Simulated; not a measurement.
# SiO2 (Stishovite): converging the G0W0 gap, part 2 of 2

Wanted: a G0W0 gap for SiO2 (Stishovite) that is converged in bands and cutoff, or an estimate of the limit.

G0W0 on PBE, plane waves, PAW. Known limits of the many-body steps: not at the basis limit; coarse k mesh.

So far. Step 4 (368 empty bands, screening to 230 eV): Against the run with 4×4×6 mesh, 171 empty bands, screening to 138 eV, the gap moves by +0.12 eV. Step 5 (Changing the k mesh: 4×4×4 mesh, 171 empty bands …): Against the run with 4×4×6 mesh, 171 empty bands, screening to 138 eV, the gap moves by −0.006 eV.

### 6. Changing the frequency model: 4×4×6 mesh, 368 empty bands, screening to 230 eV, plasmon pole

A plasmon pole stands in for the full frequency dependence of the screening; this run shows what that costs in accuracy. Bands and cutoff differ from the step before, so it is read against an earlier run that matches them.

input.yaml

```yaml
crystal:
  lattice:
    - [4.1773, 0.0, 0.0]
    - [0.0, 4.1773, 0.0]
    - [0.0, 0.0, 2.6652]
  atoms:
    - { symbol: Si, position: [0.0, 0.0, 0.0] }
    - { symbol: Si, position: [0.5, 0.5, 0.5] }
    - { symbol: O, position: [0.3059, 0.3059, 0.0] }
    - { symbol: O, position: [0.1941, 0.8059, 0.5] }
    - { symbol: O, position: [0.6941, 0.6941, 0.0] }
    - { symbol: O, position: [0.8059, 0.1941, 0.5] }
kpoints:
  mp_grid: { grid: [4, 4, 6] }
hamiltonian:
  xc: pbe
scf:
  occupations: { method: fixed }
gw:
  n_empty_bands: 368
  ecut_chi: 230.0
  qp_bands: [v2, c2]
  qp_kpoints: band_edges
  screening: { model: godby_needs }
```

On the command line:

```bash
$ dft run input.yaml --threads 3 --pin off --max-ram 92160MiB --backend cuda --events-out ev --progress --plain --runs-dir out --devices 1 --max-vram 13GiB
```

Numbers of over 12 decimals in the logs are rounded to 6 here.

The log of the run:

```text
GPUs: using 1 of 1 available (devices: 1).
[...]
GPU FFT provider: cuFFT
GPU libraries: cuBLAS 13.8.2, cuFFT 12.4.0, cuSOLVER 12.3.4
Crystal: 6 atoms, lattice volume = 46.507 Å³
Basis set: ecut = 420 eV, 913 PW (Γ)
Bands: 22, of which v1, the nominal top of the filled ones, is band 16 counted from 1 (15 counted from 0)
Symmetry: 16 space group operations
[...]
k-points: 24 of 96
[...]
1    18     19.1473    -9.3134    -4.8693   -15.6869  0.8534    20.6594    20.6515  root
[...]
23    15      9.0545   -27.4394     4.7964   -21.0266  0.8130     7.4250     7.4380  root
    23    16      9.0545   -27.4394     4.7964   -21.0266  0.8130     7.4250     7.4380  root
    23    17     17.8307   -11.7729    -4.6937   -18.0596  0.8510    19.4318    19.4237  root
    23    18     17.8307   -11.7729    -4.6937   -18.0596  0.8510    19.4318    19.4237  root
[key lines of the parts left out:]
SCF converged after 6 iterations
Free energy (F): -3546.960825 eV
Fermi energy:    10.614220 eV
```

The job ended after 21 s (1 × NVIDIA H100 80GB HBM3 (shared by 6 runs) with 3 threads of AMD EPYC 7R13 (Zen 3), shared host; peak memory 2 GiB).

This step gave:

```yaml
bands_summed: 384
plasmon_pole_fit_frequency: 30.80 eV
rpa_eps_infinity_on_this_mesh_eigenvalues: 3.218, 3.218, 3.383
plane_waves_in_the_screening_matrix: 351
g0w0_gap_on_the_mesh: 8.560 eV
k_of_the_valence_top: 0, 0, 0
k_of_the_conduction_bottom: 0, 0, 0
starting_gap_on_the_mesh: 5.638 eV
least_direct_g0w0_gap_on_the_computed_points: 8.560 eV
```

Against the run with 4×4×6 mesh, 368 empty bands, screening to 230 eV, the gap moves by −0.05 eV.

### 7. Changing the files and raising the bands: 4×4×6 mesh, 546 empty bands, screening to 299 eV, hard PAW files

Other atomic data (hard PAW) test the pseudisation: the cutoff goes from 420 to 930 eV, with the same valence electrons. Bands and screening cutoff change too, so the step is no clean test of the files.

input.yaml: that of step 6 with these lines changed.

```diff
@@ -16,2 +16,3 @@
   xc: pbe
+  pseudopotentials: { kind: paw, source: dft }
 scf:
@@ -19,6 +20,6 @@
 gw:
-  n_empty_bands: 368
-  ecut_chi: 230.0
+  n_empty_bands: 546
+  ecut_chi: 299.0
   qp_bands: [v2, c2]
   qp_kpoints: band_edges
-  screening: { model: godby_needs }
+  screening: { model: contour_deformation }
```

The log of the run:

```text
GPUs: using 1 of 1 available (devices: 1).
[...]
GPU FFT provider: cuFFT
GPU libraries: cuBLAS 13.8.2, cuFFT 12.4.0, cuSOLVER 12.3.4
Crystal: 6 atoms, lattice volume = 46.507 Å³
Basis set: ecut = 930 eV, 3025 PW (Γ)
Bands: 22, of which v1, the nominal top of the filled ones, is band 16 counted from 1 (15 counted from 0)
Symmetry: 16 space group operations
[...]
k-points: 24 of 96
[...]
1    18     19.1258    -9.1954    -5.0607   -15.6549  0.8480    20.5340    20.5246  root
[...]
23    15      9.0381   -27.4371     4.5030   -21.0230  0.8042     7.1022     7.1272  root
    23    16      9.0381   -27.4371     4.5030   -21.0230  0.8042     7.1022     7.1272  root
    23    17     17.7897   -11.7871    -4.8701   -18.0815  0.8468    19.2227    19.2139  root
    23    18     17.7897   -11.7871    -4.8701   -18.0815  0.8468    19.2227    19.2139  root
[key lines of the parts left out:]
SCF converged after 7 iterations
Free energy (F): -3546.791866 eV
Fermi energy:    10.596369 eV
```

Wall time 31 s (1 × NVIDIA H100 80GB HBM3 (shared by 6 runs) with 3 threads); peak memory 2.9 GiB.

Numbers from this step:

```
bands summed                                 : 562
RPA ε∞ on this mesh (eigenvalues)            : 3.212, 3.212, 3.376
plane waves in the screening matrix          : 523
G0W0 gap on the mesh                         : 8.723 eV
k of the valence top                         : 0, 0, 0
k of the conduction bottom                   : 0, 0, 0
starting gap on the mesh                     : 5.627 eV
least direct G0W0 gap on the computed points : 8.723 eV
```

Against the run with 4×4×6 mesh, 368 empty bands, screening to 230 eV, the gap moves by +0.11 eV.

### 8. Side by side

Times are wall times on 1 × NVIDIA H100 80GB HBM3 (shared by 6 runs) with 3 threads of AMD EPYC 7R13 (Zen 3), shared host, good to a factor of about two.

```csv
mesh,files,frequency,bands summed,cutoff (eV),start (eV),G0W0 (eV),time,host memory (GiB)
4×4×6,default PAW,contour deformation,76,69,5.638,8.301,12 s,0.99
4×4×6,default PAW,contour deformation,187,138,5.638,8.491,12 s,1.2
4×4×6,default PAW,contour deformation,384,230,5.638,8.612,19 s,1.7
4×4×4,default PAW,contour deformation,187,138,5.636,8.484,8.9 s,1.1
4×4×6,default PAW,plasmon pole,384,230,5.638,8.560,21 s,2.0
4×4×6,hard PAW,contour deformation,562,299,5.627,8.723,31 s,2.9
```

How the two edges are built up, in eV (the quasiparticle level is the starting level plus Σx plus Σc less Vxc):

```csv
run,edge,start,Σx,Σc,Vxc,Z,QP
76 bands,valence top,10.61,-28.27,5.13,-22.27,0.82,9.75
76 bands,conduction bottom,16.25,-13.82,-4.19,-19.81,0.85,18.06
187 bands,valence top,10.61,-28.27,4.75,-22.27,0.81,9.37
187 bands,conduction bottom,16.25,-13.82,-4.38,-19.81,0.85,17.87
384 bands,valence top,10.61,-28.27,4.46,-22.27,0.81,9.08
384 bands,conduction bottom,16.25,-13.82,-4.56,-19.81,0.84,17.69
```

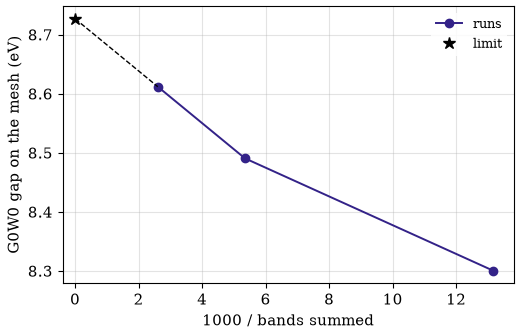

The gap against one over the number of bands; the dashed line carries the two highest rungs to the limit.

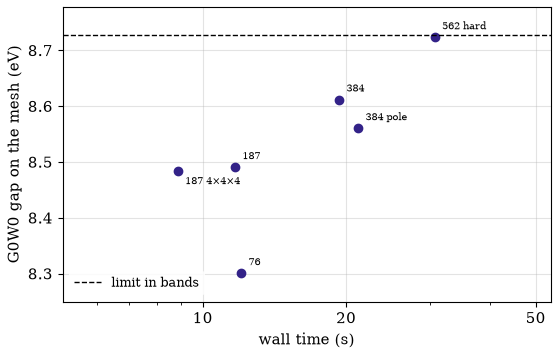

Result against wall time.

### 9. Results

```json
{"76 bands, 69 eV": "8.301 eV", "187 bands, 138 eV": "8.491 eV", "384 bands, 230 eV": "8.612 eV", "estimated limit in bands and cutoff": "8.73 eV", "mesh and start": "4×4×6, PBE"}
```

In words: A line in one over the bands through the two highest rungs gives 8.73 eV, +0.12 eV from the top rung; the pair below gives 8.62 eV, so the estimate is still climbing. The rungs stand 0.43 eV (76 bands), 0.24 eV (187 bands) and 0.12 eV (384 bands) from it. From 76 to 384 bands the gap moves by +0.31 eV. Σc changes by −0.67 eV at the valence top and −0.36 eV at the conduction bottom, so both edges matter. On the 4×4×4 mesh in place of 4×4×6 the gap differs by −0.01 eV, of which −0.001 eV is already in the start. The plasmon-pole model gives −0.05 eV against contour deformation, 2 % of the correction, and saved no time in this program. With hard PAW files and 562 bands the gap is 8.72 eV; the line for the default PAW files gives 8.65 eV at that count, a difference of +0.07 eV that holds the line's own error too. The 4×4×6 mesh is coarse for this cell (its supercell is 16 Å along the shortest edge). The RPA ε∞ on it, from the PBE start, is 3.22 and 3.38; such meshes misread the long-range screening, most where the gap is narrow.

[Paths, hosts, dates, memory and timing lines, banners, echoed tables and standing remarks are left out of the program output.]

[Logs are printed without paths, hosts, clocks, repeated set-up lines and the standing remarks that a program may print on its own settings, such as how far it seeks lower states.]

[Runs of the session that timed out or met a known fault of the program may be left out.]

[Cells called generated may have been cut or substituted from an entry of the Crystallography Open Database or the Materials Project.]

[Hosts, paths, dates, database ids (printed as entryN), source tags and the programs' standing remarks are cut or masked in the printed files.]
